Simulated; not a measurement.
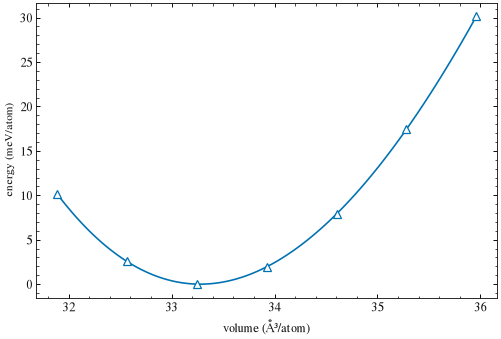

The picture above shows the energy against volume for Te, space group P3_121 (No. 152).

Cell as given: a = 4.454 Å, b = 4.454 Å, c = 5.924 Å, α = 90.00°, β = 90.00°, γ = 120.00°; 3 atoms.

Calculation: plane-wave DFT, no spin polarisation; energies at scaled volumes of the given cell, shape and fractions fixed, counted from the fit's minimum, third-order Birch-Murnaghan fit. Level: PBEsol.

```
       setting        value
        k mesh        7×7×5
   occupations  Fermi–Dirac
smearing width      0.05 eV
    potentials   built-in PAW
   wave cutoff       420 eV
density cutoff      1680 eV
```

> How stiff is the solid, and where is its volume at rest?

A third-order Birch–Murnaghan fit gives V0 = 33.28 Å³/atom, B0 = 51.7 GPa and B′ = 4.7.

Caveats: shape and atomic fractions are frozen while scaling, which makes layered, chain and framework solids too stiff.

Time and hardware: the PBEsol equation of state behind this (3 atoms in its input) needed 16 s of wall time on 2 threads of Intel Xeon Platinum 8581C (Emerald Rapids). The host was shared with other jobs. The program was a development build.
